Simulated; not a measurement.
**Mending a geometry relaxation on W$_{4}$S**

System: W$_{4}$S (slab, 5 atoms in the cell).
Method of run 1: DFT, PBE, plane waves, PAW, PAW set soft_1, no spin polarisation.

The structure derives from an entry of the Crystallography Open Database. Some settings of this run were made unusual or wrong on purpose. The input holds or restrains some coordinates. Text and figures count atoms from 1; the logs count them from 0 in places.

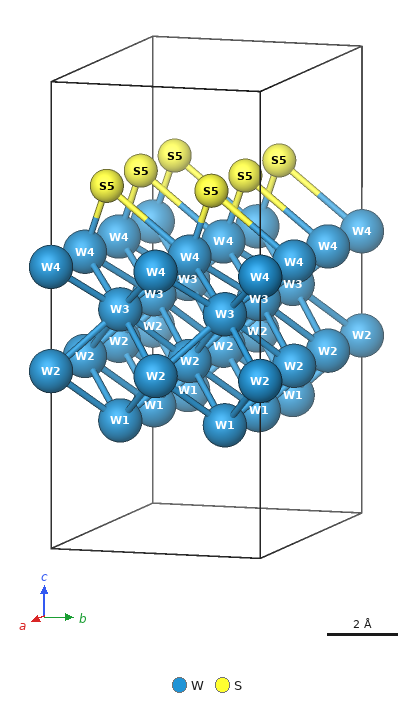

**Figure 1.** The input geometry (ball-and-stick view of the 3 × 2 repeat of the cell, with the vacuum cut short, seen slightly off an axis; atoms are numbered from 1 in the order of the input).

### The input, run 1
```yaml
crystal:
  lattice:
    - [3.1836991688, 0.0, 0.0]
    - [0.0, 3.1836991688, 0.0]
    - [0.0, 0.0, 20.1425775749]
  atoms:
    - { symbol: W, position: [0.5, 0.5, 0.1985843165] }
    - { symbol: W, position: [0.0, 0.0, 0.2776134069] }
    - { symbol: W, position: [0.5, 0.5, 0.35994518] }
    - { symbol: W, position: [0.0, 0.0, 0.4290700901] }
    - { symbol: S, position: [0.125, 0.25, 0.5293680173] }
basis:
  ecutwfc: "120 eV"
kpoints:
  mp_grid: { grid: [8, 8, 1] }
hamiltonian:
  xc: pbe
  pseudopotentials: { kind: paw, paw: { folder: soft_1 } }
scf:
  occupations: { method: gaussian, width: 0.1 }
  max_iter: 100
output:
  forces: true
  eigenvalues: true
relax:
  adjacent_minimum: "off"
  f_tol: 0.025
  max_steps: 16
  constraints: [{ sites: [0, 1, 2, 3] }, { sites: [4], fix: xy }]
efield:
  axis: 3
  dipole_correction: true
  ramp_width: 0.04
```

Launched with:
```bash
dft run input.yaml --threads 1 --pin off --max-ram 3072MiB --backend cpu --events-out ev --progress --plain --runs-dir out
```

Hardware: 1 thread of Arm Neoverse V2, 24 GiB of memory available, shared host.

### Output, shortened to warnings, some set-up lines, iterations and results (run 1)
```
Warning: basis.ecutwfc = 120 eV is below the records' recommended 420 eV, and the density's cutoff is lower with it unless basis.ecutrho_ratio is high enough to keep the records' density cutoff: compare with a run at a higher cutoff
WARN: efield: at this solve's end the planar-averaged density reaches 3.81e-4 e/Å³ inside the ramp window [0.7943, 0.9336] (bound 1e-5 e/Å³); the window's nearer edge stands 5.34 Å from this solve's nearest atom along the axis. Its work functions, free energy, forces, stress, dipole, levels and responses can be off, and this figure does not tell by how much. The cell may have no vacuum along …
WARN: efield: at this solve's end the planar-averaged density reaches 3.81e-4 e/Å³ inside the ramp window [0.7943, 0.9336] (bound 1e-5 e/Å³); the window's nearer edge stands 5.25 Å from this solve's nearest atom along the axis. Its work functions, free energy, forces, stress, dipole, levels and responses can be off, and this figure does not tell by how much. The cell may have no vacuum along …
WARN: efield: at this solve's end the planar-averaged density reaches 3.81e-4 e/Å³ inside the ramp window [0.7943, 0.9336] (bound 1e-5 e/Å³); the window's nearer edge stands 5.21 Å from this solve's nearest atom along the axis. Its work functions, free energy, forces, stress, dipole, levels and responses can be off, and this figure does not tell by how much. The cell may have no vacuum along …
WARN: efield: at this solve's end the planar-averaged density reaches 3.81e-4 e/Å³ inside the ramp window [0.7943, 0.9336] (bound 1e-5 e/Å³); the window's nearer edge stands 5.21 Å from this solve's nearest atom along the axis. Its work functions, free energy, forces, stress, dipole, levels and responses can be off, and this figure does not tell by how much. The cell may have no vacuum along …
Basis set: ecut = 120 eV, 587 PW (Γ), exchange–correlation on 24×24×144 points (8 copies of the dense FFT grid, shifted against one another)
Symmetry: 1 space group operations
k-points: 34 of 64 (time reversal used)
Initial density: superposition of atomic densities (neutral atoms: chi_scale 0, normalization atom)
[...]
SCF iter   1: F=—  HF=-42322.253576 eV  |F-HF|=—  |Δ(HF+E_count)|=         —  Δρ=1.73e-1  dr2=7.10e1  ethr=3.10e-3  p=0.001 e·Å  D=7.70e-4 V/Å  ΔV_dip=-0.02 eV  …
SCF iter   2: F=—  HF=-42293.934751 eV  |F-HF|=—  |Δ(HF+E_count)|=    2.83e1  Δρ=4.95e-2  dr2=1.32e1  ethr=3.10e-3  p=-0.115 e·Å  D=-1.02e-1 V/Å  ΔV_dip=2.06 eV  …
SCF iter   3: F=—  HF=-42291.470682 eV  |F-HF|=—  |Δ(HF+E_count)|=    2.46e0  Δρ=8.24e-3  dr2=4.68e-1  ethr=3.10e-3  p=-0.088 e·Å  D=-7.76e-2 V/Å  ΔV_dip=1.56 eV  …
SCF iter   4: F=—  HF=-42291.411365 eV  |F-HF|=—  |Δ(HF+E_count)|=   5.93e-2  Δρ=3.12e-3  dr2=5.01e-2  ethr=7.55e-4  p=-0.106 e·Å  D=-9.42e-2 V/Å  ΔV_dip=1.90 eV  …
SCF iter   5: F=—  HF=-42291.403104 eV  |F-HF|=—  |Δ(HF+E_count)|=   8.26e-3  Δρ=7.40e-4  dr2=1.58e-3  ethr=8.08e-5  p=-0.104 e·Å  D=-9.21e-2 V/Å  ΔV_dip=1.85 eV  …
[... 23 lines ...]
SCF iter   5: F=—  HF=-42291.484568 eV  |F-HF|=—  |Δ(HF+E_count)|=   5.20e-8  Δρ=3.30e-5  dr2=2.01e-6  ethr=3.37e-9  p=-0.110 e·Å  D=-9.75e-2 V/Å  ΔV_dip=1.96 eV  …
SCF iter   6: F=—  HF=-42291.484568 eV  |F-HF|=—  |Δ(HF+E_count)|=   3.01e-7  Δρ=1.47e-5  dr2=4.00e-7  ethr=3.25e-9  p=-0.110 e·Å  D=-9.75e-2 V/Å  ΔV_dip=1.96 eV  …
SCF iter   7: F=-42291.484568 eV  HF=-42291.484568 eV  |F-HF|=2.85e-8  |Δ(HF+E_count)|=   6.59e-8  Δρ=4.58e-6  dr2=3.76e-8  ethr=1.61e-10  p=-0.110 e·Å  D=-9.74e-2 V/Å  …
SCF 4 converged in 7 iterations: F = -42291.484568 eV  dr2 = 3.76e-8
relax step   4: F+E_penalty+E_count = -42291.48456793 eV  Δ(F+E_penalty+E_count) = -1.518e-6 eV  max|allowed force component| = 1.028e-2 eV/Å  Δτ_max = 0.0000 Å  (7 SCF …
SCF converged after 7 iterations
Free energy (F): -42291.484568 eV
Harris-Foulkes:  -42291.484568 eV  (|F-HF|=2.85e-8)
Internal energy: -42291.466295 eV  (E = F + TS)
E sigma→0 (E₀):  -42291.475431 eV
Entropy (-TS):   -0.018273 eV (-3.655 meV/atom)
Fermi energy:    4.674730 eV
Dipole field:    D = -0.097345 V/Å  (p = -0.109832 e·Å, saw-weighted, corrected)
Work function:   Φ+ = 6.8582 eV (in doubt: plateau slope 9.0e-2 eV/Å)   Φ− = 4.9191 eV (in doubt: plateau slope 7.5e-2 eV/Å)
Levels:          The Fermi level and band energies are counted from a zero that moves with the ramp; work functions are not
Vacuum region:   at the solve's end the planar-averaged density reaches 3.81e-4 e/Å³ inside the ramp window [0.7943, 0.9336] (bound 1e-5 e/Å³)
--- Per-component energies (eV) ---
  E_band       = -1465.418923
  E_kinetic    = 1712.358968
  E_local      = -48434.128400  (includes V_loc(G=0)·N_el)
  E_nonlocal   = -110.879876
  E_hartree    = 23444.945730
  E_xc         = -1128.823385
  E_vxc        = -980.407824  (∫ρ·V_xc dr)
  E_paw        = -34813.719436  (= ΣΔE_a)
  E_vpaw       = -539.090809  (= ΣTr[D̂ρ^β])
  E_aug_tail   = 0.055948  (compensation charges beyond the density's cutoff)
  E_efield     = 0.005346  (sawtooth field / dipole correction)
  E_vefield    = -3.203046  (∫n·V_field dr)
  E_ewald      = 17038.718810
  E_smearing   = -0.018273  (= −TS)
  E_closure    = 0.000000  (closes the sum)
  Σ components = -42291.484568   (vs F -42291.484568, Δ=0.00e0)
--- Forces (eV/Å), atoms counted from 1 ---
  atom   1  W      0.09828499     0.05106818     2.27562154
  atom   2  W     -0.05527969     0.01608578    -1.49723527
  atom   3  W     -0.09807714    -0.21487233    -6.68759085
  atom   4  W      0.07500453    -0.13247158     5.90381142
  atom   5  S     -0.01985161     0.28025367     0.01027989
  max |Σ_I F_I| component: 4.89e-3 eV/Å
--- Relaxed structure (4 steps of the walk, 4 accepted, 0 SCFs on fresh bases) ---
  F+E_penalty+E_count = -42291.48456793 eV   max|allowed force component| = 1.028e-2 eV/Å
  atoms:
    - { symbol: W, position: [0.5, 0.5, 0.19858431649999997] }
    - { symbol: W, position: [0.0, 0.0, 0.2776134069] }
    - { symbol: W, position: [0.5, 0.5, 0.35994518] }
    - { symbol: W, position: [0.0, 0.0, 0.42907009009999997] }
    - { symbol: S, position: [0.125, 0.25, 0.535754641361615] }
```

**What should be changed in this input?**

A setting was made wrong on purpose: a cutoff far too low (`basis.ecutwfc`). The plane-wave basis is far from complete, so energies, forces and above all the stress are wrong. The program still converged, but the numbers can't be taken as results for the intended system. Warnings of the run: the cutoff is below the recommended one; the density in the vacuum is higher than it should be, so vacuum levels may be off.

A run of the same system that converges differs from this input as follows (lines with − go, lines with + come):
```diff
-  ecutwfc: "120 eV"
+  ecutwfc: 420
-  max_iter: 100
```

### Output, shortened to warnings, some set-up lines, iterations and results (run 2)
```
Basis set: ecut = 420 eV, 4027 PW (Γ), exchange–correlation on 48×48×270 points (8 copies of the dense FFT grid, shifted against one another)
Symmetry: 1 space group operations
k-points: 34 of 64 (time reversal used)
Initial density: superposition of atomic densities (neutral atoms: chi_scale 0, normalization atom)
[...]
SCF iter   1: F=—  HF=-42444.688588 eV  |F-HF|=—  |Δ(HF+E_count)|=         —  Δρ=4.69e-2  dr2=3.06e1  ethr=3.10e-3  p=0.000 e·Å  D=4.97e-7 V/Å  ΔV_dip=-0.00 eV  …
SCF iter   2: F=—  HF=-42442.766830 eV  |F-HF|=—  |Δ(HF+E_count)|=    1.92e0  Δρ=2.80e-2  dr2=1.16e1  ethr=3.10e-3  p=-0.091 e·Å  D=-8.08e-2 V/Å  ΔV_dip=1.63 eV  …
SCF iter   3: F=—  HF=-42441.990028 eV  |F-HF|=—  |Δ(HF+E_count)|=   7.77e-1  Δρ=6.49e-3  dr2=6.38e-1  ethr=3.10e-3  p=-0.052 e·Å  D=-4.63e-2 V/Å  ΔV_dip=0.93 eV  …
SCF iter   4: F=—  HF=-42441.940004 eV  |F-HF|=—  |Δ(HF+E_count)|=   5.00e-2  Δρ=1.83e-3  dr2=1.58e-2  ethr=1.03e-3  p=-0.066 e·Å  D=-5.81e-2 V/Å  ΔV_dip=1.17 eV  …
SCF iter   5: F=—  HF=-42441.938287 eV  |F-HF|=—  |Δ(HF+E_count)|=   1.72e-3  Δρ=6.73e-4  dr2=2.60e-3  ethr=2.55e-5  p=-0.069 e·Å  D=-6.16e-2 V/Å  ΔV_dip=1.24 eV  …
[... 8 lines ...]
SCF iter   3: F=—  HF=-42441.938850 eV  |F-HF|=—  |Δ(HF+E_count)|=   4.50e-5  Δρ=3.65e-5  dr2=8.90e-6  ethr=5.25e-7  p=-0.072 e·Å  D=-6.35e-2 V/Å  ΔV_dip=1.28 eV  …
SCF iter   4: F=—  HF=-42441.938915 eV  |F-HF|=—  |Δ(HF+E_count)|=   6.53e-5  Δρ=6.56e-6  dr2=1.32e-7  ethr=1.44e-8  p=-0.072 e·Å  D=-6.36e-2 V/Å  ΔV_dip=1.28 eV  …
SCF iter   5: F=-42441.938915 eV  HF=-42441.938915 eV  |F-HF|=7.37e-9  |Δ(HF+E_count)|=   2.35e-8  Δρ=2.13e-6  dr2=2.00e-8  ethr=1.61e-10  p=-0.072 e·Å  D=-6.36e-2 V/Å  …
SCF 2 converged in 5 iterations: F = -42441.938915 eV  dr2 = 2.00e-8
relax step   2: F+E_penalty+E_count = -42441.93891513 eV  Δ(F+E_penalty+E_count) = -2.650e-4 eV  max|allowed force component| = 5.055e-3 eV/Å  Δτ_max = 0.0062 Å  (5 SCF …
SCF converged after 5 iterations
Free energy (F): -42441.938915 eV
Harris-Foulkes:  -42441.938915 eV  (|F-HF|=7.37e-9)
Internal energy: -42441.913821 eV  (E = F + TS)
E sigma→0 (E₀):  -42441.926368 eV
Entropy (-TS):   -0.025094 eV (-5.019 meV/atom)
Fermi energy:    4.641331 eV
Dipole field:    D = -0.063512 V/Å  (p = -0.071659 e·Å, saw-weighted, corrected)
Work function:   Φ+ = 5.5114 eV   Φ− = 4.2320 eV
Levels:          The Fermi level and band energies are counted from a zero that moves with the ramp; work functions are not
--- Per-component energies (eV) ---
  E_band       = -1315.055902
  E_kinetic    = 1783.678001
  E_local      = -49300.614370  (includes V_loc(G=0)·N_el)
  E_nonlocal   = -64.871615
  E_hartree    = 23963.723161
  E_xc         = -1153.011721
  E_vxc        = -999.071156  (∫ρ·V_xc dr)
  E_paw        = -34919.793879  (= ΣΔE_a)
  E_vpaw       = -659.478867  (= ΣTr[D̂ρ^β])
  E_aug_tail   = 0.000601  (compensation charges beyond the density's cutoff)
  E_efield     = 0.002276  (sawtooth field / dipole correction)
  E_vefield    = -2.138902  (∫n·V_field dr)
  E_ewald      = 17248.973724
  E_smearing   = -0.025094  (= −TS)
  E_closure    = 0.000000  (closes the sum)
  Σ components = -42441.938915   (vs F -42441.938915, Δ=0.00e0)
--- Forces (eV/Å), atoms counted from 1 ---
  atom   1  W      0.06062725    -0.00922618     2.05570970
  atom   2  W     -0.02821499     0.07193748    -2.19854227
  atom   3  W     -0.24148043    -0.48851223    -2.09475393
  atom   4  W      0.25502646     0.09529890     2.24256765
  atom   5  S     -0.04595126     0.33051640    -0.00505547
  max |Σ_I F_I| component: 7.43e-5 eV/Å
--- Relaxed structure (2 steps of the walk, 2 accepted, 0 SCFs on fresh bases) ---
  F+E_penalty+E_count = -42441.93891513 eV   max|allowed force component| = 5.055e-3 eV/Å
  atoms:
    - { symbol: W, position: [0.5, 0.5, 0.19858431649999997] }
    - { symbol: W, position: [0.0, 0.0, 0.2776134069] }
    - { symbol: W, position: [0.5, 0.5, 0.35994518] }
    - { symbol: W, position: [0.0, 0.0, 0.42907009009999997] }
    - { symbol: S, position: [0.125, 0.25, 0.5296740586102889] }
```

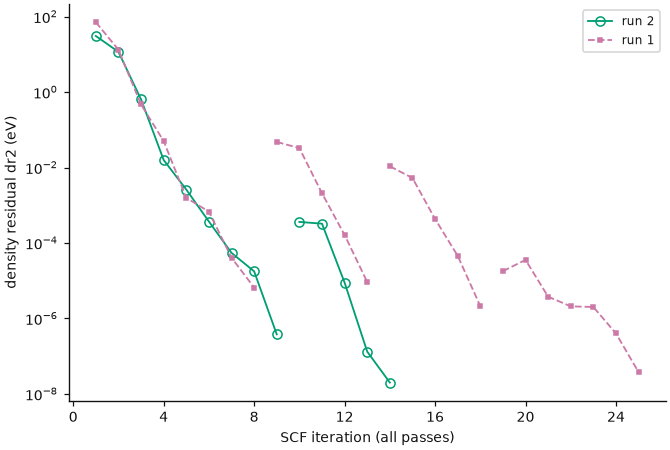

**Figure 2.** Convergence of the two runs: density residual dr2 against the SCF iteration. A break in a curve parts two SCF passes. Run 2 takes 14 iterations in all, and run 1 takes 25.

### The two runs side by side

```csv
quantity,run 1,run 2
outcome,converged,converged
free energy per atom (eV),−8458.2969,−8488.3878
"energy per atom, smearing taken to zero (eV)",−8458.2951,−8488.3853
gap on the mesh (eV),0.00,0.00
work function (eV),–,5.51
largest force (eV/Å),6.692,2.259
SCF iterations,25,14
irreducible k-points,34,34
wall time (shared host),17 s,47 s
```

The free energy of run 2 is 30090.9 meV per atom lower, which comes mainly from the change of cutoff or grids; a solver setting shouldn't move a converged energy. The largest force goes from 6.692 to 2.259 eV/Å. More plane waves can only lower the energy of a fixed Hamiltonian, so the higher cutoff gives the lower value. The SCF takes 14 iterations over all geometry steps against 25. On the same kind of shared host run 2 took about 2.9 times as long.

Notes on run 2: Spin–orbit coupling is left out, which matters for W.
